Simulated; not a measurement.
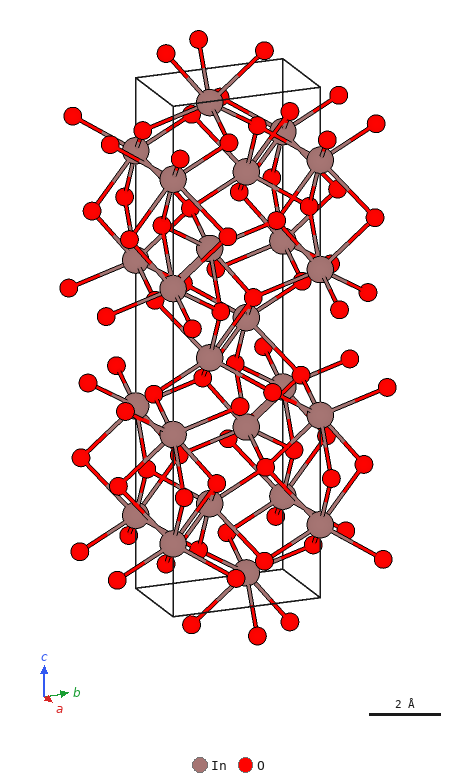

**Figure 1.** The structure (ball-and-stick view of the cell 3 times as large as that of the calculation, set on its symmetry axes, seen slightly off an axis; bonded neighbours outside the cell are drawn too).

**Single-point calculation of In₂O₃**

- system: In₂O₃ (R-3c, 10 atoms in the cell)
- method: DFT PBEsol, scalar-relativistic, plane waves, PAW, no spin polarisation

The structure derives from a Materials Project entry.

Input
```yaml
crystal:
  lattice:
    - [2.7581043173, 1.59239227, 4.8636867567]
    - [-2.7581043173, 1.59239227, 4.8636867567]
    - [0.0, -3.18478454, 4.8636867567]
  atoms:
    - { symbol: In, position: [0.642884, 0.642884, 0.642884] }
    - { symbol: In, position: [0.857116, 0.857116, 0.857116] }
    - { symbol: In, position: [0.357116, 0.357116, 0.357116] }
    - { symbol: In, position: [0.142884, 0.142884, 0.142884] }
    - { symbol: O, position: [0.0464953, 0.75, 0.4535047] }
    - { symbol: O, position: [0.75, 0.4535047, 0.0464953] }
    - { symbol: O, position: [0.4535047, 0.0464953, 0.75] }
    - { symbol: O, position: [0.9535047, 0.25, 0.5464953] }
    - { symbol: O, position: [0.5464953, 0.9535047, 0.25] }
    - { symbol: O, position: [0.25, 0.5464953, 0.9535047] }
basis:
  ecutwfc: 420
kpoints:
  mp_grid: { grid: [6, 6, 6] }
hamiltonian:
  xc: pbesol
scf:
  occupations: { method: gaussian, width: 0.1 }
output:
  forces: true
  stress: true
  eigenvalues: true
```

Machine: 8 threads of Arm Neoverse V1, 24 GiB of memory available, shared host.

Command:
```bash
dft run input.yaml --threads 8 --pin off --max-ram 14336MiB --backend cpu --events-out ev --progress --plain --runs-dir out
```

What the program printed
```
Engine: dft, aarch64-unknown-linux-gnu
Pseudopotentials: kind: paw
Pseudopotential: In, paw, valence charge 13, recommended cutoff 420 eV (normal), In.paw
Pseudopotential: O, paw, valence charge 6, recommended cutoff 420 eV (normal), O.paw
Functional definition: PBEsol
  exchange = pbesol_x
  correlation = pbesol_c
Crystal: 10 atoms, lattice volume = 128.167 Å³
Basis set: ecut = 420 eV, 2519 PW (Γ), exchange–correlation on 80×80×80 points (8 copies of the dense FFT grid, shifted against one another)
Bands: 54, of which v1, the nominal top of the filled ones, is band 44 counted from 1 (43 counted from 0)
Symmetry: 12 space group operations
Space group: R-3c (ITA 167), of the structure as read, at distance tolerance 5.0e-5 Å
k-points: 32 of 216
Non-local potential: In, projectors of the file, l = 0: 2, l = 1: 2, l = 2: 2, l = 3: 2
Non-local potential: O, projectors of the file, l = 0: 2, l = 1: 2, l = 2: 1
PAW form: soft (Blöchl's): semilocal exchange-correlation on the pseudo side does not see the compensation charge
PAW frozen core: In, regenerated for the run's functional, and the local potential with it (the file was generated under x = pbe(κ = 0.804, μ = 0.2195149727645171), c = pbe(β = 0.06672455060314922))
PAW frozen core: O, regenerated for the run's functional, and the local potential with it (the file was generated under x = pbe(κ = 0.804, μ = 0.2195149727645171), c = pbe(β = 0.06672455060314922))
PAW one-centre angular grid: In, 590 points (default); XC on 64 Gauss nodes
PAW one-centre angular grid: O, 110 points (default); XC on 64 Gauss nodes
Initial density: superposition of atomic densities (neutral atoms: chi_scale 0, normalization atom), corrected by the library's trained network
Initial wavefunctions: pseudopotential atomic-orbital guess
Functional: x = pbesol(κ = 0.804, μ = 0.12345679012345678), c = pbesol(β = 0.046)
SCF iter   1: F=—  HF=-25467.660167 eV  |F-HF|=—  |Δ(HF+E_count)|=         —  Δρ=1.67e-2  dr2=2.91e-1  ethr=1.77e-3  ⟨swp⟩=6.0  Hψ=6964  notcnv=0  defer=24
preconditioner: auto → Resta (q_TF=auto, 2.563 Å⁻¹)  ε∞=4.7  [insulator: Δε(μ)=0.937 eV  Ē_g=16.077 eV  σ=0.100 eV  W_gap=1.00  n_scr=32 (ndim 8)  ℏωp=30.8 eV  f_vac=0.023  D(μ)=0.00/eV (n_scr^D=0)  ε∞_Penn≈4.7]
SCF iter   2: F=—  HF=-25467.581722 eV  |F-HF|=—  |Δ(HF+E_count)|=   7.84e-2  Δρ=3.09e-3  dr2=5.90e-3  ethr=3.31e-4  ⟨swp⟩=2.0  Hψ=2659  notcnv=0  defer=147
SCF iter   3: F=—  HF=-25467.580303 eV  |F-HF|=—  |Δ(HF+E_count)|=   1.42e-3  Δρ=1.22e-3  dr2=1.30e-3  ethr=6.70e-6  ⟨swp⟩=2.1  Hψ=2744  notcnv=0  defer=83
automatic band count: iteration 3 solves 52 bands in place of 54: the levels show a gap, and the empty bands left out lie too high to hold charge; the band table lists the bands solved (type scf.n_extra_bands for more)
SCF iter   4: F=—  HF=-25467.580210 eV  |F-HF|=—  |Δ(HF+E_count)|=   9.28e-5  Δρ=3.92e-4  dr2=1.64e-4  ethr=1.47e-6  ⟨swp⟩=2.0  Hψ=2230  notcnv=0  defer=83
SCF iter   5: F=—  HF=-25467.580228 eV  |F-HF|=—  |Δ(HF+E_count)|=   1.74e-5  Δρ=5.85e-5  dr2=6.73e-6  ethr=1.87e-7  ⟨swp⟩=2.0  Hψ=2838  notcnv=0  defer=83
SCF iter   6: F=—  HF=-25467.580235 eV  |F-HF|=—  |Δ(HF+E_count)|=   6.82e-6  Δρ=8.39e-6  dr2=1.36e-7  ethr=7.65e-9  ⟨swp⟩=2.2  Hψ=2425  notcnv=0  defer=83
SCF iter   7: F=-25467.580235 eV  HF=-25467.580235 eV  |F-HF|=4.59e-9  |Δ(HF+E_count)|=   1.05e-7  Δρ=1.95e-6  dr2=6.62e-9  ethr=1.14e-10  ⟨swp⟩=9.2  Hψ=6307  notcnv=0
SCF 1 converged in 7 iterations: F = -25467.580235 eV  dr2 = 6.62e-9
  greatest PAW one-centre occupation: 0.990 electrons in one spin orbital (limit 2), on the In atom at site 2 (counted from 0), in its partial waves of l = 2
```

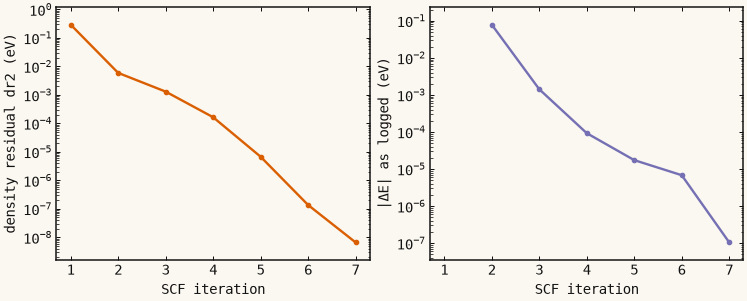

**Figure 2.** Convergence of the self-consistent field: density residual dr2 and size of the energy change against the SCF iteration. The residual falls at every step.

```
SCF converged after 7 iterations
Free energy (F): -25467.580235 eV
Harris-Foulkes:  -25467.580235 eV  (|F-HF|=4.59e-9)
Internal energy: -25467.580235 eV  (E = F + TS)
E sigma→0 (E₀):  -25467.580235 eV
Fermi energy:    9.153910 eV
--- Per-component energies (eV) ---
  E_band       = 9.415918
  E_kinetic    = 2028.225713
  E_local      = -5915.273835  (includes V_loc(G=0)·N_el)
  E_nonlocal   = 1780.145651
  E_hartree    = 2264.802472
  E_xc         = -1284.065566
  E_vxc        = -953.049163  (∫ρ·V_xc dr)
  E_paw        = -17273.426833  (= ΣΔE_a)
  E_vpaw       = -1460.252783  (= ΣTr[D̂ρ^β])
  E_aug_tail   = 0.014349  (compensation charges beyond the density's cutoff)
  E_ewald      = -7069.157523
  E_core_change = 1.155337  (= ΣΔE_core)
  E_smearing   = -0.000000  (= −TS)
  E_closure    = -0.000000  (closes the sum)
  Σ components = -25467.580235   (vs F -25467.580235, Δ=0.00e0)
--- Forces (eV/Å), atoms counted from 1 ---
  atom   1  In     0.00000000     0.00000000    -0.00497682
  atom   2  In     0.00000000     0.00000000     0.00497682
  atom   3  In    -0.00000000     0.00000000     0.00497682
  atom   4  In    -0.00000000    -0.00000000    -0.00497682
  atom   5  O     -0.01546805    -0.02679146     0.00000000
  atom   6  O     -0.01546805     0.02679146    -0.00000000
  atom   7  O      0.03093611     0.00000000    -0.00000000
  atom   8  O      0.01546805     0.02679146    -0.00000000
  atom   9  O     -0.03093611     0.00000000    -0.00000000
  atom  10  O      0.01546805    -0.02679146     0.00000000
  max |Σ_I F_I| component: 1.73e-17 eV/Å
--- Stress (GPa, compression-positive) ---
       -0.707099       0.000000       0.000000
        0.000000      -0.707099       0.000000
       -0.000000      -0.000000      -0.887301
  P = ⅓ Tr σ = -0.7672 GPa (-7.672 kbar)
--- Band table (eV; the first three rows and the last of 32) ---
  k-point 0: bands = ["-8.9026", "-8.0121", "-8.0121", "-7.7973", "-7.7973", "-7.7123", "-3.6740", "-3.6740", "-3.5222", "-3.5208", "-3.5208", "-3.3886", "-3.3653", "-3.3653", "-3.3222", "-3.3222", "-3.2690", "-3.2690", "-3.1611", "-3.1535", "-3.1535", "-3.1382", "-2.8599", "-2.8599", "-2.1534", "-2.1534", "2.9200", "3.2892", "4.5588", "4.5588", "5.2815", "5.5943", "5.9554", "5.9554", "6.1329", "7.8268", "7.8268", "8.0976", "8.2190", "8.2190", "8.3367", "8.3367", "8.5464", "8.5464", "9.6883", "13.9668", "14.6671", "15.7230", "17.5772", "17.5772", "17.6765", "17.9671"]
  k-point 1: bands = ["-8.8257", "-8.0031", "-7.9973", "-7.8663", "-7.8140", "-7.7383", "-3.6569", "-3.6442", "-3.5465", "-3.5271", "-3.4977", "-3.4078", "-3.3545", "-3.3494", "-3.3411", "-3.3253", "-3.2802", "-3.2664", "-3.1757", "-3.1509", "-3.1475", "-3.0746", "-2.8865", "-2.8440", "-2.2686", "-2.1915", "3.0390", "3.2800", "4.2314", "4.9297", "5.0879", "5.7778", "6.0744", "6.3521", "6.5672", "7.0395", "7.7055", "7.7461", "8.0859", "8.1023", "8.3205", "8.3884", "8.4013", "8.5426", "10.5955", "14.2766", "14.5264", "15.4402", "16.5934", "17.1868", "17.9650", "18.0371"]
  k-point 2: bands = ["-8.6169", "-8.0641", "-7.9696", "-7.9536", "-7.8589", "-7.8030", "-3.6339", "-3.5960", "-3.5407", "-3.5168", "-3.4735", "-3.4284", "-3.3910", "-3.3708", "-3.3340", "-3.3251", "-3.2725", "-3.2501", "-3.2136", "-3.1502", "-3.1440", "-2.9966", "-2.8562", "-2.7980", "-2.4966", "-2.3265", "3.2980", "3.5214", "3.7910", "4.9685", "5.5112", "5.9055", "6.0771", "6.5456", "6.9331", "7.0583", "7.3437", "7.3932", "7.9262", "7.9589", "7.9841", "8.0632", "8.4614", "8.5974", "12.0192", "14.2977", "14.4394", "14.7292", "16.2516", "16.8262", "17.7275", "18.4133"]
  k-point 31: bands = ["-8.3453", "-8.3453", "-7.9074", "-7.9074", "-7.9074", "-7.9074", "-3.5717", "-3.5717", "-3.5567", "-3.5567", "-3.5567", "-3.5567", "-3.3876", "-3.3876", "-3.3876", "-3.3876", "-3.1685", "-3.1685", "-3.1685", "-3.1685", "-3.0512", "-3.0512", "-2.5931", "-2.5931", "-2.5931", "-2.5931", "3.5816", "3.5816", "4.9534", "4.9534", "5.6774", "5.6774", "5.6774", "5.6774", "6.6011", "6.6011", "7.4995", "7.4995", "7.4995", "7.4995", "8.4065", "8.4065", "8.4065", "8.4065", "12.8423", "12.8423", "15.5827", "15.5827", "16.7209", "16.7209", "18.1496", "18.1496"]
```

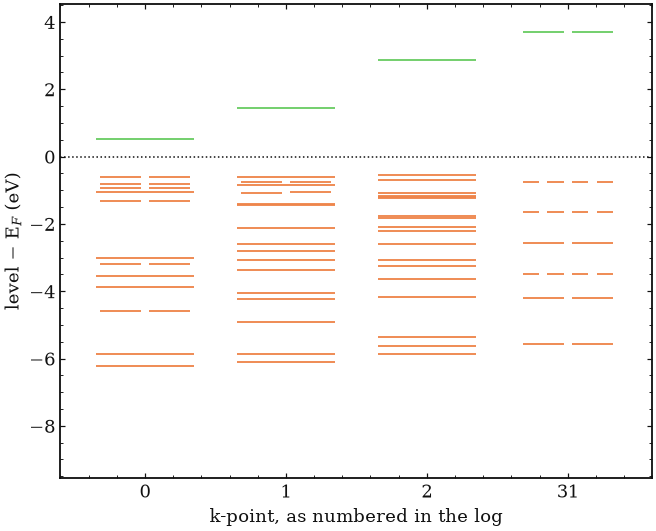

**Figure 3.** Kohn–Sham levels near the Fermi level (dotted) at the few k-points that the log prints; levels within 0.02 eV of each other stand side by side. Among these points the highest filled and lowest empty levels are 1.09 eV apart, which is the gap on the mesh.

Key numbers

| quantity | value |
| --- | --- |
| outcome | converged |
| space group (tolerance 0.01 Å) | R-3c (167) |
| electrons treated | 88 |
| free energy | −25467.5802 eV |
| Fermi energy | 9.154 eV |
| gap on the k-point mesh | 1.09 eV |
| pressure | −0.77 GPa |
| largest force (length of the vector) | 0.031 eV/Å |
| wall time | 2 s (CPU time 14 s) |
| peak memory | 0.71 GiB |
